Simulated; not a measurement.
Single-point calculation, with input and output: K (charge −0.2)

- system: K (Im-3m, 1 atom in the cell, total charge −0.2)
- method: DFT PBE, scalar-relativistic, plane waves, PAW, no spin polarisation

The structure derives from an entry of the Crystallography Open Database. Figures and captions count atoms from 1; the log counts them from 0 in places.

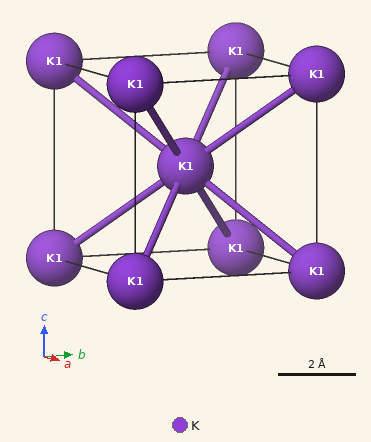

Figure 1. The structure (ball-and-stick view of the cell 2 times as large as that of the calculation, set on its symmetry axes, seen slightly off an axis; atoms are numbered from 1 in the order of the input). Near neighbours in the crystal (not all of them lie inside the picture): K has 8 K at 4.52 Å.

The input
```yaml
crystal:
  lattice:
    - [-2.6125, 2.6125, 2.6125]
    - [2.6125, -2.6125, 2.6125]
    - [2.6125, 2.6125, -2.6125]
  atoms:
    - { symbol: K, position: [0.0, 0.0, 0.0] }
total_charge: -0.2
basis:
  ecutwfc: 420
  fft_grid_basis: typed
kpoints:
  mp_grid: { grid: [10, 10, 10] }
hamiltonian:
  xc: pbe
scf:
  occupations: { method: gaussian, width: 0.05 }
output:
  forces: true
  stress: true
  eigenvalues: true
  bader: true
  write_density: true
  volumetric_format: npy
```

Run on 2 threads of Intel Xeon (Granite Rapids), 16 GiB of memory available, shared host.

Run as:
```bash
dft run input.yaml --threads 2 --pin off --max-ram 5120MiB --backend cpu --events-out ev --progress --plain --runs-dir out
```

The program's output
```
Engine: dft, x86_64-unknown-linux-gnu
Pseudopotentials: kind: paw
Pseudopotential: K, paw, valence charge 9, recommended cutoff 420 eV (normal), K.paw
Functional definition: PBE
  parameter kappa = 0.804
  parameter beta = 0.06672455060314922
  exchange = pbe_x(kappa = kappa, mu = beta*pi^2/3)
  correlation = pbe_c(beta = beta)
Crystal: 1 atoms, lattice volume = 71.323 Å³
Basis set: ecut = 420 eV, 1433 PW (Γ), exchange–correlation on 64×64×64 points (8 copies of the dense FFT grid, shifted against one another)
Bands: 9, of which v1, the nominal top of the filled ones, is band 5 counted from 1 (4 counted from 0)
Symmetry: 48 space group operations
Space group: Im-3m (ITA 229), of the structure as read, at distance tolerance 4.1e-5 Å
k-points: 47 of 1000
Non-local potential: K, projectors of the file, l = 0: 3, l = 1: 2, l = 2: 2
PAW form: soft (Blöchl's): semilocal exchange-correlation on the pseudo side does not see the compensation charge
PAW one-centre angular grid: K, 110 points (default); XC on 64 Gauss nodes
Initial density: superposition of atomic densities (neutral atoms scaled as one to the charged cell's electrons: chi_scale 0, normalization atom), corrected by the library's trained network
Initial wavefunctions: pseudopotential atomic-orbital guess
Functional: x = pbe(κ = 0.804, μ = 0.2195149727645171), c = pbe(β = 0.06672455060314922)
SCF iter   1: F=—  HF=-1537.601767 eV  |F-HF|=—  |Δ(HF+E_count)|=         —  Δρ=1.98e-2  dr2=3.91e-1  ethr=1.77e-3  ⟨swp⟩=5.4  Hψ=3150  notcnv=0
preconditioner: auto → none  [insulator: Δε(μ)=0.108 eV  Ē_g=4.222 eV  σ=0.050 eV  W_gap=0.87  n_scr=12 (ndim 8)  ℏωp=4.8 eV  f_vac=0.000  D(μ)=0.56/eV (n_scr^D=0)  ε∞_Penn≈2.3]
SCF iter   2: F=—  HF=-1537.409155 eV  |F-HF|=—  |Δ(HF+E_count)|=   1.93e-1  Δρ=2.85e-3  dr2=1.32e-2  ethr=1.77e-3  ⟨swp⟩=2.5  Hψ=1257  notcnv=0  defer=18
SCF iter   3: F=—  HF=-1537.403689 eV  |F-HF|=—  |Δ(HF+E_count)|=   5.47e-3  Δρ=1.50e-3  dr2=1.41e-3  ethr=1.43e-4  ⟨swp⟩=3.0  Hψ=809  notcnv=0  defer=18
SCF iter   4: F=—  HF=-1537.403334 eV  |F-HF|=—  |Δ(HF+E_count)|=   3.55e-4  Δρ=6.28e-5  dr2=1.93e-6  ethr=1.54e-5  ⟨swp⟩=1.6  Hψ=512  notcnv=0  defer=18
SCF iter   5: F=—  HF=-1537.403337 eV  |F-HF|=—  |Δ(HF+E_count)|=   3.46e-6  Δρ=8.98e-6  dr2=4.54e-8  ethr=2.10e-8  ⟨swp⟩=2.1  Hψ=571  notcnv=0  defer=18
SCF iter   6: F=-1537.403337 eV  HF=-1537.403337 eV  |F-HF|=1.39e-11  |Δ(HF+E_count)|=   1.02e-8  Δρ=5.22e-7  dr2=8.96e-11  ethr=4.93e-10  ⟨swp⟩=4.3  Hψ=1975  notcnv=0
SCF 1 converged in 6 iterations: F = -1537.403337 eV  dr2 = 8.96e-11
  greatest PAW one-centre occupation: 0.988 electrons in one spin orbital (limit 2), on the K atom at site 0 (counted from 0), in its partial waves of l = 0
SCF converged after 6 iterations
Free energy (F): -1537.403337 eV
Harris-Foulkes:  -1537.403337 eV  (|F-HF|=1.39e-11)
Internal energy: -1537.402668 eV  (E = F + TS)
E sigma→0 (E₀):  -1537.403003 eV
Entropy (-TS):   -0.000669 eV (-0.669 meV/atom)
Fermi energy:    1.903038 eV
--- Per-component energies (eV) ---
  E_band       = -142.117744
  E_kinetic    = 253.345081
  E_local      = -746.620564  (includes V_loc(G=0)·N_el)
  E_nonlocal   = 13.098057
  E_hartree    = 265.790590
  E_xc         = -134.867786
  E_vxc        = -164.490976  (∫ρ·V_xc dr)
  E_paw        = -781.956906  (= ΣΔE_a)
  E_vpaw       = -29.030692  (= ΣTr[D̂ρ^β])
  E_aug_tail   = -0.000003  (compensation charges beyond the density's cutoff)
  E_ewald      = -406.191138
  E_smearing   = -0.000669  (= −TS)
  E_closure    = 0.000000  (closes the sum)
  E_deformation_potential = -1.116947  (in the stress; not in F)
  Σ components = -1537.403337   (vs F -1537.403337, Δ=0.00e0)
--- Forces (eV/Å), atoms counted from 1 ---
  atom   1  K     -0.00000000     0.00000000     0.00000000
  max |Σ_I F_I| component: 2.05e-33 eV/Å
--- Stress (GPa, compression-positive) ---
       -0.481860       0.000000       0.000000
       -0.000000      -0.481860       0.000000
        0.000000      -0.000000      -0.481860
  P = ⅓ Tr σ = -0.4819 GPa (-4.819 kbar)
--- Band table (eV; the first three rows and the last of 47) ---
  k-point 0: bands = ["-30.3071", "-13.7535", "-13.7535", "-13.7535", "-0.5259", "6.0502", "6.0502", "6.0502", "6.9749"]
  k-point 1: bands = ["-30.3066", "-13.7610", "-13.7560", "-13.7535", "-0.3986", "5.8433", "5.8856", "6.1518", "6.7742"]
  k-point 2: bands = ["-30.3054", "-13.7804", "-13.7624", "-13.7535", "-0.0251", "5.1102", "5.5345", "6.4521", "6.7460"]
  k-point 46: bands = ["-30.2985", "-13.8087", "-13.8087", "-13.8087", "3.3453", "3.3453", "5.2268", "5.2268", "5.2268"]
--- Bader charges: 1 site ---
  site symbol  charge [e]  shift [e]
     0      K     -0.2000     0.0000
  estimated error of the sums over rays = 3.0e-7 e
```

Results in brief

| quantity | value |
| --- | --- |
| outcome | converged |
| space group (tolerance 0.01 Å) | Im-3m (229) |
| electrons treated | 9.200 |
| free energy | −1537.4033 eV |
| Fermi energy | 1.903 eV |
| gap on the k-point mesh | none (metallic) |
| pressure | −0.48 GPa |
| largest force (length of the vector) | under 0.001 eV/Å |
| wall time | 2.1 s (CPU time 3.9 s) |
| peak memory | 0.36 GiB |
